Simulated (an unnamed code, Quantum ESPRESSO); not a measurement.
**ErZn (Pm-3m): faulty phonon inputs**

Wanted: the program's answer to mistakes in the inputs for ErZn (Pm-3m).

Calculated with Quantum ESPRESSO 7.5; DFT PBEsol, scalar-relativistic, plane waves, PseudoDojo norm-conserving, 4f in core pseudopotentials.

## Step 1: Starting point

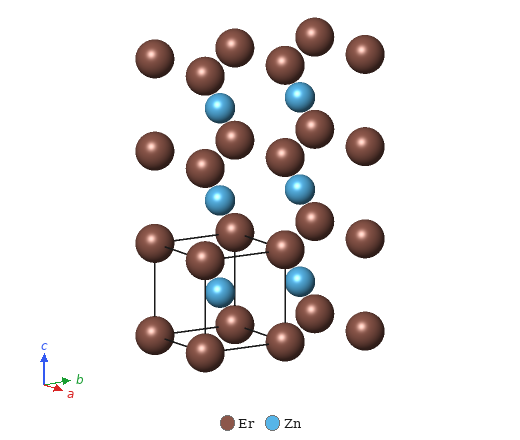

The starting structure, seen from a free direction (erbium brown, zinc blue). 1×2×3 cells are drawn. Some periodic images of atoms are drawn too.

Structure file:

```cif
data_structure
_symmetry_space_group_name_H-M 'P 1'
_symmetry_Int_Tables_number 1
_cell_length_a 3.4679
_cell_length_b 3.4679
_cell_length_c 3.4679
_cell_angle_alpha 90.000
_cell_angle_beta 90.000
_cell_angle_gamma 90.000
_cell_volume 41.71
loop_
_atom_site_label
_atom_site_type_symbol
_atom_site_fract_x
_atom_site_fract_y
_atom_site_fract_z
_atom_site_occupancy
Er1 Er 0.00000 0.00000 0.00000 1
Zn2 Zn 0.50000 0.50000 0.50000 1
```

## Step 2: Self-consistent run for the response

Perturbation theory inherits every error of the wavefunctions, so the threshold is set near the limit of the arithmetic. Occupations are smeared.

File scf.in:

```
&control
   calculation = 'scf'
   prefix = 'x'
   outdir = './tmp'
   pseudo_dir = './pseudo'
   tprnfor = .true.
   tstress = .true.
/
&system
   ibrav = 1
   celldm(1) = 6.55338112
   nat = 2
   ntyp = 2
   ecutwfc = 76.0
   input_dft = 'pbesol'
   occupations = 'smearing'
   smearing = 'mv'
   degauss = 0.02
/
&electrons
   conv_thr = 1.0d-12
   mixing_beta = 0.7
   electron_maxstep = 100
/
ATOMIC_SPECIES
 Er    167.2590  Er.upf
 Zn     65.3800  Zn.upf
ATOMIC_POSITIONS crystal
 Er     0.000000000   0.000000000   0.000000000
 Zn     0.500000000   0.500000000   0.500000000
K_POINTS automatic
 10 10 10 0 0 0
```

On the command line:

```console
$ OMP_NUM_THREADS=1 mpirun -n 4 pw.x -nk 4 -in scf.in > scf.out
```

The program printed:

```text
[banners, grids, parts of the stress and lines that vanish by symmetry left out]
Program PWSCF v.7.5
     IMPORTANT: XC functional enforced from input :
     Exchange-correlation= PBESOL
                           (   1   4  10   8   0   0   0)
[...]
kinetic-energy cutoff     =      76.0000  Ry
     charge density cutoff     =     304.0000  Ry
     scf convergence threshold =      1.0E-12
[...]
Exchange-correlation= PBESOL
                           (   1   4  10   8   0   0   0)
[...]
48 Sym. Ops., with inversion, found
[...]
number of k points=    56  Marzari-Vanderbilt smearing, width (Ry)=  0.0200
[...]
End of self-consistent calculation
[...]
the Fermi energy is    12.8717 ev
!    total energy              =    -507.96800711 Ry
[...]
convergence has been achieved in  11 iterations
[...]
atom    1 type  1   force =     0.00000000    0.00000000    0.00000000
     atom    2 type  2   force =     0.00000000    0.00000000    0.00000000
     Total force =     0.000000     Total SCF correction =     0.000000
[...]
total   stress  (Ry/bohr**3)                   (kbar)     P=       -2.04
[...]
XML data file, charge density, pseudopotentials, collected wavefunctions

   JOB DONE.
```

The job ended after 15 s (4 MPI ranks of Arm Neoverse V2, shared host).

Read from the output:

* volume per atom: 20.85 Å³
* pressure: -0.2040 GPa
* gap on the k-mesh: 0 eV

The cell stands at -0.20 GPa, close enough for stiff modes, while soft ones can move.

## Step 3: Zone-centre response

At q = 0 one unit cell holds all displacements; symmetry groups them into irreducible representations that are solved one by one. With smeared occupations no response to a homogeneous field can be asked.

File ph.in:

```
phonons
&inputph
   prefix = 'x'
   outdir = './tmp'
   fildyn = 'g.dyn'
   tr2_ph = 1.0d-18
   alpha_mix(1) = 0.4
   nmix_ph = 8
/
0.000000000 0.000000000 0.000000000
```

On the command line:

```console
$ OMP_NUM_THREADS=1 mpirun -n 4 ph.x -nk 4 -in ph.in > ph.out
```

The program printed:

```text
[banners, grids, parts of the stress and lines that vanish by symmetry left out]
[banner, memory and clock lines left out]
Program PHONON v.7.5

     ./tmp/x.save/

     IMPORTANT: XC functional enforced from input :
     Exchange-correlation= PBESOL
                           (   1   4  10   8   0   0   0)
     Any further DFT definition will be discarded
     Please, verify this is what you really want

     G-vector sticks info

     Reading collected, re-writing distributed wavefunctions in ./tmp/

     Number and degeneracy of irreps per q-point
       N         xq(1)         xq(2)         xq(3)   N irreps
       1   0.000000000   0.000000000   0.000000000       2
        3   3

     Calculation of q =    0.0000000   0.0000000   0.0000000

     phonons

     bravais-lattice index     =            1
     lattice parameter (alat)  =       6.5534  a.u.
     unit-cell volume          =     281.4468 (a.u.)^3
     number of atoms/cell      =            2
     number of atomic types    =            2
     kinetic-energy cut-off    =      76.0000  Ry
     charge density cut-off    =     304.0000  Ry
     convergence threshold     =      1.0E-18
     beta                      =       0.4000
     number of iterations used =            8
     Exchange-correlation= PBESOL
                           (   1   4  10   8   0   0   0)

     celldm(1)=    6.55338  celldm(2)=    0.00000  celldm(3)=    0.00000
     celldm(4)=    0.00000  celldm(5)=    0.00000  celldm(6)=    0.00000

     crystal axes: (cart. coord. in units of alat)
               a(1) = (  1.0000  0.0000  0.0000 )
               a(2) = (  0.0000  1.0000  0.0000 )
               a(3) = (  0.0000  0.0000  1.0000 )

     reciprocal axes: (cart. coord. in units 2 pi/alat)
               b(1) = (  1.0000  0.0000  0.0000 )
               b(2) = (  0.0000  1.0000  0.0000 )
               b(3) = (  0.0000  0.0000  1.0000 )

     Atoms inside the unit cell:

     Cartesian axes

     site n.  atom      mass           positions (alat units)
        1  Er    167.2590   tau(    1) = (    0.00000    0.00000    0.00000  )
        2  Zn     65.3800   tau(    2) = (    0.50000    0.50000    0.50000  )

     Computing dynamical matrix for
                    q = (   0.0000000   0.0000000   0.0000000 )

     49 Sym.Ops. (with q -> -q+G )

     G cutoff =  330.7080  (  25269 G-vectors)     FFT grid: ( 40, 40, 40)

     number of k points=    56  Marzari-Vanderbilt smearing, width (Ry)=  0.0200
                       cart. coord. in units 2pi/alat
        k(    1) = (   0.0000000   0.0000000   0.0000000), wk =   0.0020000
        k(    2) = (   0.0000000   0.0000000   0.1000000), wk =   0.0120000
        k(    3) = (   0.0000000   0.0000000   0.2000000), wk =   0.0120000
        [... further k-points left out ...]

     PseudoPot. # 1 for Er read from file:
     ./pseudo/Er.upf
     Pseudo is Norm-conserving + core correction, Zval = 11.0
     Using radial grid of 1906 points,  7 beta functions with:
                l(1) =   0
                l(2) =   0
                l(3) =   1
                l(4) =   1
                l(5) =   2
                l(6) =   2
                l(7) =   3

     PseudoPot. # 2 for Zn read from file:
     ./pseudo/Zn.upf
     Pseudo is Norm-conserving + core correction, Zval = 20.0
     Using radial grid of 1312 points,  6 beta functions with:
                l(1) =   0
                l(2) =   0
                l(3) =   1
                l(4) =   1
                l(5) =   2
                l(6) =   2

     Mode symmetry, O_h (m-3m)  point group:

     Atomic displacements:
     There are    2 irreducible representations

     Representation     1      3 modes -  To be done

     Representation     2      3 modes -  To be done

     Alpha used in Ewald sum =   2.8000

     Representation #   1 modes #   1   2   3

     Self-consistent Calculation
      thresh= 1.000E-02 alpha_mix =  0.400 |ddv_scf|^2 =  1.784E-05
      thresh= 4.223E-04 alpha_mix =  0.400 |ddv_scf|^2 =  6.646E-07
      thresh= 8.152E-05 alpha_mix =  0.400 |ddv_scf|^2 =  4.454E-08
      thresh= 2.110E-05 alpha_mix =  0.400 |ddv_scf|^2 =  1.185E-09
      thresh= 3.442E-06 alpha_mix =  0.400 |ddv_scf|^2 =  1.733E-11
      thresh= 4.162E-07 alpha_mix =  0.400 |ddv_scf|^2 =  2.430E-12
      thresh= 1.559E-07 alpha_mix =  0.400 |ddv_scf|^2 =  3.119E-14
      thresh= 1.766E-08 alpha_mix =  0.400 |ddv_scf|^2 =  4.654E-16
      thresh= 2.157E-09 alpha_mix =  0.400 |ddv_scf|^2 =  7.502E-17
      thresh= 8.661E-10 alpha_mix =  0.400 |ddv_scf|^2 =  2.472E-19

     End of self-consistent calculation

     Convergence has been achieved

     Representation #   2 modes #   4   5   6

     Self-consistent Calculation
      thresh= 1.000E-02 alpha_mix =  0.400 |ddv_scf|^2 =  9.966E-07
      thresh= 9.983E-05 alpha_mix =  0.400 |ddv_scf|^2 =  4.637E-08
      thresh= 2.153E-05 alpha_mix =  0.400 |ddv_scf|^2 =  1.935E-09
      thresh= 4.399E-06 alpha_mix =  0.400 |ddv_scf|^2 =  8.696E-11
      thresh= 9.325E-07 alpha_mix =  0.400 |ddv_scf|^2 =  1.092E-12
      thresh= 1.045E-07 alpha_mix =  0.400 |ddv_scf|^2 =  1.787E-13
      thresh= 4.228E-08 alpha_mix =  0.400 |ddv_scf|^2 =  3.256E-15
      thresh= 5.706E-09 alpha_mix =  0.400 |ddv_scf|^2 =  1.868E-17
      thresh= 4.322E-10 alpha_mix =  0.400 |ddv_scf|^2 =  3.355E-18
      thresh= 1.832E-10 alpha_mix =  0.400 |ddv_scf|^2 =  4.921E-20

     End of self-consistent calculation

     Convergence has been achieved

     Number of q in the star =    1
     List of q in the star:
          1   0.000000000   0.000000000   0.000000000

     Diagonalizing the dynamical matrix

     q = (    0.000000000   0.000000000   0.000000000 )

 **************************************************************************
     freq (    1) =      -0.595299 [THz] =     -19.857049 [cm-1]
     freq (    2) =      -0.595299 [THz] =     -19.857049 [cm-1]
     freq (    3) =      -0.595299 [THz] =     -19.857049 [cm-1]
     freq (    4) =       4.172492 [THz] =     139.179367 [cm-1]
     freq (    5) =       4.172492 [THz] =     139.179367 [cm-1]
     freq (    6) =       4.172492 [THz] =     139.179367 [cm-1]
 **************************************************************************

     Mode symmetry, O_h (m-3m)  point group:

     freq (   1-   3) =        -19.9  [cm-1]   --> T_1u G_15  G_4- I
     freq (   4-   6) =        139.2  [cm-1]   --> T_1u G_15  G_4- I
```

Elapsed: 4.3 min, on 4 MPI ranks; 17 min of CPU time.

Read from the output:

```
largest acoustic frequency at the zone centre before the sum rule : -19.86 cm⁻¹
highest optical zone-centre mode (no LO-TO term)                  : 139.2 cm⁻¹
lowest optical zone-centre mode                                   : 139.2 cm⁻¹
```

The acoustic modes at Γ come out as far as 19.9 cm⁻¹ from zero, where they should vanish, a sizeable error of basis and grid or of the response kernel of this functional.

## Step 4: Self-consistent run for the response: a cutoff typed in eV

scf.in, as its differences from that of step 2:

```diff
@@ -13,3 +13,3 @@
    ntyp = 2
-   ecutwfc = 76.0
+   ecutwfc = 1034
    input_dft = 'pbesol'
@@ -20,5 +20,5 @@
 &electrons
-   conv_thr = 1.0d-12
+   conv_thr = 1.0d-10
    mixing_beta = 0.7
-   electron_maxstep = 100
+   electron_maxstep = 60
 /
```

On the command line:

```console
$ OMP_NUM_THREADS=1 mpirun -n 4 pw.x -nk 4 -in scf.in > scf.out
```

The program printed:

```text
[banners, grids, parts of the stress and lines that vanish by symmetry left out]
[banner, memory and clock lines left out]
Program PWSCF v.7.5

     IMPORTANT: XC functional enforced from input :
     Exchange-correlation= PBESOL
                           (   1   4  10   8   0   0   0)
     Any further DFT definition will be discarded
     Please, verify this is what you really want

     G-vector sticks info

     bravais-lattice index     =            1
     lattice parameter (alat)  =       6.5534  a.u.
     unit-cell volume          =     281.4468 (a.u.)^3
     number of atoms/cell      =            2
     number of atomic types    =            2
     number of electrons       =        31.00
     number of Kohn-Sham states=           20
     kinetic-energy cutoff     =    1034.0000  Ry
     charge density cutoff     =    4136.0000  Ry
     scf convergence threshold =      1.0E-10
     mixing beta               =       0.7000
     number of iterations used =            8  plain     mixing
     Exchange-correlation= PBESOL
                           (   1   4  10   8   0   0   0)

     celldm(1)=   6.553381  celldm(2)=   0.000000  celldm(3)=   0.000000
     celldm(4)=   0.000000  celldm(5)=   0.000000  celldm(6)=   0.000000

     crystal axes: (cart. coord. in units of alat)
               a(1) = (   1.000000   0.000000   0.000000 )
               a(2) = (   0.000000   1.000000   0.000000 )
               a(3) = (   0.000000   0.000000   1.000000 )

     reciprocal axes: (cart. coord. in units 2 pi/alat)
               b(1) = (  1.000000  0.000000  0.000000 )
               b(2) = (  0.000000  1.000000  0.000000 )
               b(3) = (  0.000000  0.000000  1.000000 )

     PseudoPot. # 1 for Er read from file:
     ./pseudo/Er.upf
     Pseudo is Norm-conserving + core correction, Zval = 11.0

     PseudoPot. # 2 for Zn read from file:
     ./pseudo/Zn.upf
     Pseudo is Norm-conserving + core correction, Zval = 20.0

     atomic species   valence    mass     pseudopotential
     Er               11.00   167.25900     Er( 1.00)
     Zn               20.00    65.38000     Zn( 1.00)

     48 Sym. Ops., with inversion, found

   Cartesian axes

     site n.     atom                  positions (alat units)
         1        Er     tau(   1) = (   0.0000000   0.0000000   0.0000000  )
         2        Zn     tau(   2) = (   0.5000000   0.5000000   0.5000000  )

     number of k points=    56  Marzari-Vanderbilt smearing, width (Ry)=  0.0200
                       cart. coord. in units 2pi/alat
        k(    1) = (   0.0000000   0.0000000   0.0000000), wk =   0.0020000
        k(    2) = (   0.0000000   0.0000000   0.1000000), wk =   0.0120000
        k(    3) = (   0.0000000   0.0000000   0.2000000), wk =   0.0120000
        [... further k-points left out ...]

     Dense  grid:  1263983 G-vectors     FFT dimensions: ( 135, 135, 135)

     Initial potential from superposition of free atoms

     starting charge      30.9960, renormalised to      31.0000
     Starting wfcs are   20 randomized atomic wfcs

     per-process dynamical memory:  1309.3 Mb

     Self-consistent Calculation

     iteration #  1     ecut=  1034.00 Ry     beta= 0.70
     Davidson diagonalization with overlap
```

Wall time 90 s (4 MPI ranks).

The run was cut off at its time limit.

The fault: a cutoff typed in eV.

pw.x reads Rydberg, so the basis is 13.6 times higher in energy and about 50 times larger than meant.

## Step 5: Summary of results

| Property | Result |
| --- | --- |
| A cutoff typed in eV (pw.x) | cut off at the time limit |

With a cutoff typed in eV the run met its time limit without a result.

[Host names and launcher messages were left out of these logs when they were recorded.]

[Logs are printed without paths, hosts, clocks, repeated set-up lines and the standing remarks that a program may print on its own settings, such as how far it seeks lower states.]

[Hosts, paths, dates, database ids (printed as entryN), source tags and the programs' standing remarks are cut or masked in the printed files.]
